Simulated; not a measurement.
# C4H7BO3: a spread of methods and bases

How do the results and run time of C4H7BO3 respond when the settings are drawn wide?

Method: the settings change from run to run; program: unnamed code, Gaussian basis.

## Step 1: The relaxed structure

The geometry comes from an earlier relaxation with PBE0-D4 in a triple-zeta def2 set; it is a stationary point, not always the lowest conformer.

SMILES `C[B-]1(O)OC=CC=[O+]1`, 15 atoms, charge 0, spin multiplicity 1.

Atoms are counted from 1 here; the program's logs count them from 0.

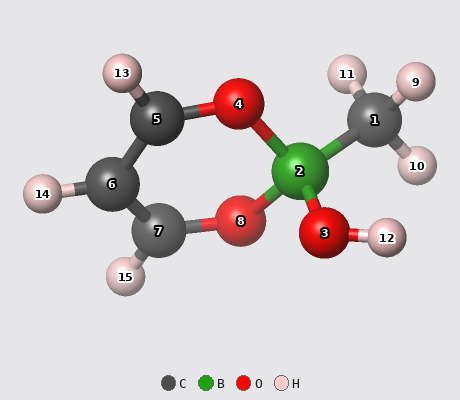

The structure; carbon dark grey, boron green, oxygen red, hydrogen pink; atoms are numbered from 1 in the order of the file.

## Step 2: SPW92/pcseg-2

Options: multiplicity 3, atoms shaken by 0.15 Å.

in.yaml

```yaml
crystal:
  periodic: [false, false, false]
  atoms:
    - {symbol: C, position_ang: [0.813820, -1.704265, -0.463369]}
    - {symbol: B, position_ang: [0.498589, -0.452571, 0.149284]}
    - {symbol: O, position_ang: [1.094246, -0.062148, 1.417649]}
    - {symbol: O, position_ang: [0.762013, 0.716786, -0.782404]}
    - {symbol: C, position_ang: [0.115124, 1.623019, -0.876593]}
    - {symbol: C, position_ang: [-1.195992, 1.817313, -0.124903]}
    - {symbol: C, position_ang: [-1.804820, 0.405339, 0.465319]}
    - {symbol: O, position_ang: [-0.873680, -0.571427, 0.451296]}
    - {symbol: H, position_ang: [1.780760, -1.683602, -0.634977]}
    - {symbol: H, position_ang: [0.615709, -2.555669, 0.291812]}
    - {symbol: H, position_ang: [0.365732, -1.883733, -1.411307]}
    - {symbol: H, position_ang: [1.829590, -0.925591, 1.608070]}
    - {symbol: H, position_ang: [0.203345, 2.643507, -1.279259]}
    - {symbol: H, position_ang: [-1.701634, 2.892446, -0.051025]}
    - {symbol: H, position_ang: [-2.385670, 0.432586, 0.972792]}
basis:
  gaussian: {orbitals: pcseg-2}
magnetization: {spin_polarized: true, initial_magnetization: 2}
hamiltonian: {xc: {name: SPW92}}
```

Run with:

```bash
> dft run in.yaml --threads 4 --pin off --events-out ev --progress --plain --max-ram 11315MiB
```

The program printed:

```text
Functional definition: SPW92
  name "SPW92"
  cite "Dirac, Proc. Camb. Phil. Soc. 26, 376 (1930) doi:10.1017/S0305004100016108"
  cite "Slater, Phys. Rev. 81, 385 (1951) doi:10.1103/PhysRev.81.385"
  cite "Perdew & Wang, Phys. Rev. B 45, 13244 (1992) doi:10.1103/PhysRevB.45.13244"
  exchange = slater_x
  correlation = pw_c
1644 factors; their error is unknown
mean field evaluation 1: about -10961.9565 eV, gradient 7.6e1 eV
mean field evaluation 2: about -10804.6817 eV, gradient 1.8e2 eV
mean field evaluation 4: about -10975.3451 eV, gradient 4.0e1 eV
mean field evaluation 8: about -10985.5576 eV, gradient 3.7e0 eV
mean field evaluation 16: about -10985.5339 eV, gradient 3.6e-2 eV
mean field evaluation 32: about -10974.7460 eV, gradient 3.3e1 eV
mean field -10985.53386026 eV, -403.7109231022 hartree, gradient 1.6e-5 eV, S^2 2.002482; 4 other end points of the search recorded, 0 dependent functions left out
reference -10985.53391341 eV, -403.7109250556 hartree; 31, 29 occupied and 307, 309 virtual orbitals, 1644 factors
Total energy: -10985.53391341 eV, -403.7109250556 hartree
```

Wall time 4.9 s (4 threads of Intel Xeon Platinum 8488C, shared host).

⟨S²⟩ 2.002.

## Step 3: r2SCAN/aug-cc-pVDZ

This run has atoms shaken by 0.15 Å, D3(BJ) with three-body dispersion, relativity set to none.

in.yaml

```yaml
crystal:
  periodic: [false, false, false]
  atoms:
    - {symbol: C, position_ang: [0.869014, -1.754249, -0.594558]}
    - {symbol: B, position_ang: [0.690474, -0.400766, 0.299573]}
    - {symbol: O, position_ang: [1.234475, -0.245766, 1.473235]}
    - {symbol: O, position_ang: [1.037897, 0.710628, -0.852249]}
    - {symbol: C, position_ang: [-0.303193, 1.736718, -0.953226]}
    - {symbol: C, position_ang: [-1.112868, 1.606172, 0.028821]}
    - {symbol: C, position_ang: [-1.592592, 0.453838, 0.611857]}
    - {symbol: O, position_ang: [-1.027815, -0.451015, 0.739622]}
    - {symbol: H, position_ang: [2.307577, -1.660761, -0.635069]}
    - {symbol: H, position_ang: [0.680251, -2.690008, 0.188630]}
    - {symbol: H, position_ang: [0.055273, -2.014879, -1.355419]}
    - {symbol: H, position_ang: [1.833293, -0.554869, 1.732634]}
    - {symbol: H, position_ang: [0.524842, 2.296412, -1.386629]}
    - {symbol: H, position_ang: [-2.140574, 2.566819, -0.265619]}
    - {symbol: H, position_ang: [-2.521726, 0.586511, 1.074450]}
basis:
  gaussian: {orbitals: aug-cc-pVDZ}
hamiltonian: {xc: {name: r2SCAN}, dispersion: d3bjatm, pseudopotentials: {relativity: none}}
```

The command is unchanged.

The program printed:

```text
Functional definition: r2SCAN
  name "r2SCAN"
  cite "Furness, Kaplan, Ning, Perdew & Sun, J. Phys. Chem. Lett. 11, 8208 (2020) doi:10.1021/acs.jpclett.0c02405"
  cite "Furness, Kaplan, Ning, Perdew & Sun, J. Phys. Chem. Lett. 11, 9248 (2020) doi:10.1021/acs.jpclett.0c03077"
  parent r2scan
  parameter k0 = 0.174
  parameter k1 = 0.065
  parameter a1 = 4.9479
  exchange = r2scan_x(k0 = k0, k1 = k1, a1 = a1)
  correlation = r2scan_c
2068 factors; their error is unknown
mean field evaluation 1: about -11044.5794 eV, gradient 9.9e1 eV
mean field evaluation 2: about -10914.2296 eV, gradient 2.2e2 eV
mean field evaluation 4: about -11064.8023 eV, gradient 2.0e1 eV
mean field evaluation 8: about -11065.9091 eV, gradient 4.5e-1 eV
mean field evaluation 16: about -11065.8461 eV, gradient 3.2e-3 eV
mean field -11065.84606804 eV, -406.6623423008 hartree, gradient 5.6e-5 eV, S^2 0.000000; 0 other end points of the search recorded, 0 dependent functions left out
reference -11065.84610730 eV, -406.6623437435 hartree; 30, 30 occupied and 217, 217 virtual orbitals, 2068 factors
Total energy: -11065.95445225 eV, -406.6663253469 hartree
```

It took 4.2 s on 4 threads of Intel Xeon Platinum 8488C, shared host.

## Step 4: wPBEh/def2-TZVPP

Set apart from the defaults: atoms shaken by 0.15 Å, the search for lower states set to off.

in.yaml

```yaml
crystal:
  periodic: [false, false, false]
  atoms:
    - {symbol: C, position_ang: [1.022229, -1.993115, -0.418332]}
    - {symbol: B, position_ang: [0.729947, -0.507932, 0.255997]}
    - {symbol: O, position_ang: [1.179417, -0.022867, 1.348767]}
    - {symbol: O, position_ang: [0.787171, 0.657783, -0.974487]}
    - {symbol: C, position_ang: [-0.033791, 1.612436, -0.651323]}
    - {symbol: C, position_ang: [-1.483082, 1.661833, -0.147104]}
    - {symbol: C, position_ang: [-1.648244, 0.737295, 0.425227]}
    - {symbol: O, position_ang: [-1.106989, -0.287331, 0.527946]}
    - {symbol: H, position_ang: [2.016789, -2.007327, -0.863552]}
    - {symbol: H, position_ang: [0.644119, -2.594665, 0.106862]}
    - {symbol: H, position_ang: [0.551486, -2.114640, -1.428533]}
    - {symbol: H, position_ang: [1.733792, -0.448596, 1.799083]}
    - {symbol: H, position_ang: [0.094720, 2.546654, -1.375412]}
    - {symbol: H, position_ang: [-1.879987, 2.937967, 0.113729]}
    - {symbol: H, position_ang: [-2.601748, 0.349462, 1.000683]}
basis:
  gaussian: {orbitals: def2-TZVPP}
hamiltonian: {xc: {name: wPBEh}}
scf: {lower_state_search: off}
```

Launched as before.

The program printed (excerpt; [...] marks lines left out):

```text
Functional definition: wPBEh
  name "wPBEh"
  cite "Heyd, Scuseria & Ernzerhof, J. Chem. Phys. 118, 8207 (2003) doi:10.1063/1.1564060"
  cite "Krukau, Vydrov, Izmaylov & Scuseria, J. Chem. Phys. 125, 224106 (2006) doi:10.1063/1.2404663"
  cite "Heyd & Scuseria, J. Chem. Phys. 120, 7274 (2004) doi:10.1063/1.1668634"
  cite "Ernzerhof & Perdew, J. Chem. Phys. 109, 3313 (1998) doi:10.1063/1.476928"
  cite "Perdew, Burke & Ernzerhof, Phys. Rev. Lett. 77, 3865 (1996) doi:10.1103/PhysRevLett.77.3865"
  parent pbe
[...]
1755 factors; their error is unknown
136 factors; integrals over basis functions are off by at most 2.6e-7 eV
[...]
mean field -11065.09813236 eV, -406.6348561713 hartree, gradient 2.6e-6 eV, S^2 0.000000; 0 other end points of the search recorded, 0 dependent functions left out
reference -11065.09818230 eV, -406.6348580068 hartree; 30, 30 occupied and 316, 316 virtual orbitals, 1755 factors
Total energy: -11065.09818230 eV, -406.6348580068 hartree
Checks for a lower state left out: stability, starts, cluster_reference, orbital_swaps, neighbouring_geometries, increment
```

Run time: 3.3 s. Hardware: 4 threads of Intel Xeon Platinum 8488C, shared host; peak memory 0.96 GiB.

## Step 5: PBEsol/def2-SVPD

Set apart from the defaults: density fitting with def2-universal-jkfit, finite nuclei, D3(BJ) with three-body dispersion.

in.yaml

```yaml
crystal:
  periodic: [false, false, false]
  atoms:
    - {symbol: C, position_ang: [0.889483, -1.875468, -0.453023]}
    - {symbol: B, position_ang: [0.525357, -0.497797, 0.245670]}
    - {symbol: O, position_ang: [1.208012, -0.111882, 1.418043]}
    - {symbol: O, position_ang: [0.713869, 0.661745, -0.774120]}
    - {symbol: C, position_ang: [-0.041750, 1.678542, -0.767254]}
    - {symbol: C, position_ang: [-1.237009, 1.748140, -0.071407]}
    - {symbol: C, position_ang: [-1.670415, 0.584987, 0.542337]}
    - {symbol: O, position_ang: [-0.989549, -0.482112, 0.595724]}
    - {symbol: H, position_ang: [1.941145, -1.897534, -0.754818]}
    - {symbol: H, position_ang: [0.720208, -2.717176, 0.225494]}
    - {symbol: H, position_ang: [0.291010, -2.056489, -1.349938]}
    - {symbol: H, position_ang: [1.863469, -0.754787, 1.684782]}
    - {symbol: H, position_ang: [0.287521, 2.511173, -1.392041]}
    - {symbol: H, position_ang: [-1.855947, 2.631202, -0.103691]}
    - {symbol: H, position_ang: [-2.667404, 0.526957, 0.983542]}
basis:
  gaussian: {orbitals: def2-SVPD, fitting: {mean_field: def2-universal-jkfit}, nuclear_model: gaussian}
hamiltonian: {xc: {name: PBEsol}, dispersion: d3bjatm}
output: {forces: true}
```

The command is unchanged.

The program printed (excerpt; [...] marks lines left out):

```text
Functional definition: PBEsol
  name "PBEsol"
  cite "Perdew et al., Phys. Rev. Lett. 100, 136406 (2008) doi:10.1103/PhysRevLett.100.136406"
  cite "Perdew, Burke & Ernzerhof, Phys. Rev. Lett. 77, 3865 (1996) doi:10.1103/PhysRevLett.77.3865"
  parent pbesol
[...]
732 factors; integrals over basis functions are off by at most 2.4e-1 eV
[...]
mean field -11019.95838767 eV, -404.9760011509 hartree, gradient 3.3e-5 eV, S^2 0.000000; 0 other end points of the search recorded, 0 dependent functions left out
[...]
reference -11019.95844370 eV, -404.9760032099 hartree; 30, 30 occupied and 195, 195 virtual orbitals, 732 factors
Total energy: -11020.09381173 eV, -404.9809778932 hartree
Atom 0 at     0.889483    -1.875468    -0.453023 Å, force    -0.074462     0.376482     0.222254 eV/Å
Atom 1 at     0.525357    -0.497797     0.245670 Å, force    -0.052161    -0.124027    -0.169300 eV/Å
[...]
Atom 5 at    -1.237009     1.748140    -0.071407 Å, force     0.055435    -0.018044     0.052053 eV/Å
Atom 6 at    -1.670415     0.584987     0.542337 Å, force    -0.209360     0.220751     0.074539 eV/Å
Atom 7 at    -0.989549    -0.482112     0.595724 Å, force     0.440076    -0.707214     0.049962 eV/Å
Atom 8 at     1.941145    -1.897534    -0.754818 Å, force     0.522452     0.001804    -0.151675 eV/Å
Atom 9 at     0.720208    -2.717176     0.225494 Å, force    -0.093583    -0.411922     0.343007 eV/Å
Atom 10 at     0.291010    -2.056489    -1.349938 Å, force    -0.309870    -0.074725    -0.448570 eV/Å
Atom 11 at     1.863469    -0.754787     1.684782 Å, force     0.487159    -0.443520     0.228817 eV/Å
Atom 12 at     0.287521     2.511173    -1.392041 Å, force     0.186751     0.494286    -0.372250 eV/Å
Atom 13 at    -1.855947     2.631202    -0.103691 Å, force    -0.386057     0.553145    -0.018160 eV/Å
Atom 14 at    -2.667404     0.526957     0.983542 Å, force    -0.593124    -0.029418     0.255119 eV/Å
Dipole moment:    -0.354984     0.365687    -0.139380 e Å
```

It took 1.9 s on 4 threads of Intel Xeon Platinum 8488C, shared host.

Largest force 0.836 eV/Å, dipole 2.54 D.

## Step 6: BHLYP/aug-cc-pVTZ

Set apart from the defaults: multiplicity 3, restricted open-shell orbitals, relativity set to none.

in.yaml, as its differences from that of step 5:

```diff
@@ -19,4 +19,4 @@
 basis:
-  gaussian: {orbitals: def2-SVPD, fitting: {mean_field: def2-universal-jkfit}, nuclear_model: gaussian}
-hamiltonian: {xc: {name: PBEsol}, dispersion: d3bjatm}
-output: {forces: true}
+  gaussian: {orbitals: aug-cc-pVTZ}
+magnetization: {spin_polarized: false, initial_magnetization: 2}
+hamiltonian: {xc: {name: BHLYP}, pseudopotentials: {relativity: none}}
```

Launched as before.

The program printed:

```text
Functional definition: BHLYP
  name "BHLYP"
  cite "Becke, J. Chem. Phys. 98, 1372 (1993) doi:10.1063/1.464304"
  cite "Becke, Phys. Rev. A 38, 3098 (1988) doi:10.1103/PhysRevA.38.3098"
  cite "Lee, Yang & Parr, Phys. Rev. B 37, 785 (1988) doi:10.1103/PhysRevB.37.785"
  parameter a = 0.5
  exchange = (1 - a)*b88_x + a*exact_x
  correlation = lyp_c
2315 factors; their error is unknown
mean field evaluation 1: about -11066.4500 eV, gradient 7.4e1 eV
mean field evaluation 2: about -11055.2809 eV, gradient 9.2e1 eV
mean field evaluation 4: about -11076.9029 eV, gradient 6.6e0 eV
mean field evaluation 8: about -11077.0289 eV, gradient 3.1e-1 eV
mean field evaluation 16: about -11077.0246 eV, gradient 9.1e-4 eV
mean field -11077.02455820 eV, -407.0731442368 hartree, gradient 5.1e-5 eV, S^2 2.000000; 0 other end points of the search recorded, 0 dependent functions left out
reference -11077.02480219 eV, -407.0731532035 hartree; 31, 29 occupied and 498, 500 virtual orbitals, 2315 factors
Total energy: -11077.02480219 eV, -407.0731532035 hartree
```

It took 21 s on 4 threads of Intel Xeon Platinum 8488C, shared host; peak memory 2.2 GiB.

(Part 1 of 2 ends here.)
